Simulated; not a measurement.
# V_O in Li₂O by PBEsol and r²SCAN

An O vacancy (V_O) in Li₂O (Fm3̄m), in a supercell of 81 atoms, run with PBEsol and with r²SCAN, both on PBEsol geometries, the first with 2 × 2 × 2 k-points, the second with 1 × 1 × 1 k-points. Chemical potentials are those of the pure elements in each functional. For O this is the O-rich limit, where the defect costs the most; other conditions shift all charge states alike. Each panel has its own valence edge at zero. The table lists the levels that lie inside the gap in both.

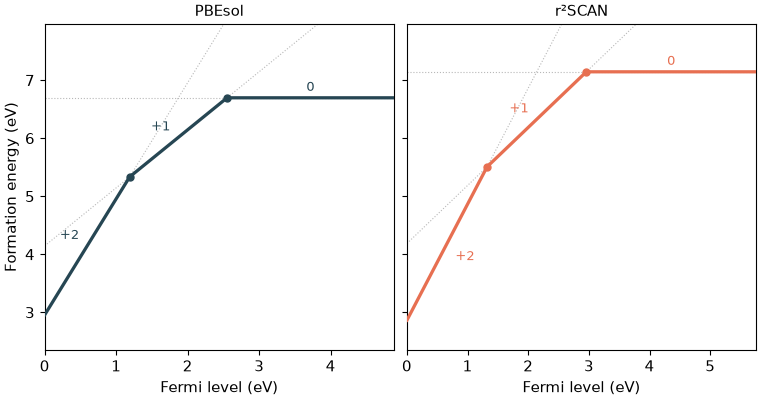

```
level above the valence edge (eV)  PBEsol  r²SCAN
                         ε(+2/+1)    1.19    1.32
                          ε(+1/0)    2.55    2.96
                              gap    4.88    5.75
```

The gap opens from 4.88 eV in PBEsol to 5.75 eV in r²SCAN. Through the gap the lowest state goes +2 → +1 → 0 in both. Of the levels inside both gaps, counted from each one's valence edge, ε(+1/0) moves the most, up by 0.41 eV. Under these conditions the neutral defect costs 6.70 eV in PBEsol and 7.14 eV in r²SCAN. The k-points differ too, so differences of a tenth of an eV needn't come from the functional. Charge states from +2 to −1 were run. Charges whose carriers would sit in a band of the host aren't drawn. Dotted lines continue the other charge states.

Values given without a source come from calculations.

Wall times in the study that this comes from, which may hold more runs than are used here, all on 4 threads of Arm Neoverse V1, shared host:

| run | level | formula | atoms | charge | k-mesh | cutoff | runs | wall time |
| --- | --- | --- | --- | --- | --- | --- | --- | --- |
| relaxation of atoms | PBEsol, spin-polarised | Li27O13 | 80 | -1 to +1 | 1×1×1 | 420 eV | 2 | 63 to 95 s each |
| relaxation of atoms | PBEsol | Li27O13 | 80 | 0 to +2 | 1×1×1 | 420 eV | 2 | 30 to 41 s each |
| relaxation of atoms and bands | PBEsol | Li2O | 3 | 0 | 3×3×3 | 420 eV | 1 | 0.96 s |
| SCF and fields at the nuclei, from a saved state | PBEsol, spin-polarised | Li27O13 | 80 | -1 to +1 | 2×2×2 | 420 eV | 2 | 2.4 min each |
| SCF, from a saved state | PBEsol | Li27O13 | 80 | 0 to +2 | 2×2×2 | 420 eV | 5 | 48 to 64 s each |
| SCF and bands | PBEsol | Li2O | 3 | 0 | 6×6×6 | 420 eV | 1 | 1.1 s |
| place-levels (post-processing) | PBEsol | Li27O13 | 80 | 0 | – | – | 1 | 0.56 s |
| SCF and fields at the nuclei | r2SCAN, spin-polarised | Li27O13 | 80 | -1 to +1 | 1×1×1 | 500 eV | 2 | 82 to 95 s each |
| SCF | r2SCAN | Li27O13 | 80 | 0 to +2 | 1×1×1 | 500 eV | 2 | 26 to 27 s each |
| SCF and bands | r2SCAN | Li2O | 3 | 0 | 3×3×3 | 500 eV | 1 | 1.4 s |
| place-levels (post-processing) | r2SCAN | Li27O13 | 80 | 0 | – | – | 1 | 0.29 s |

Each time is that of one step. Some steps read the files of earlier runs, which need not all be listed here.
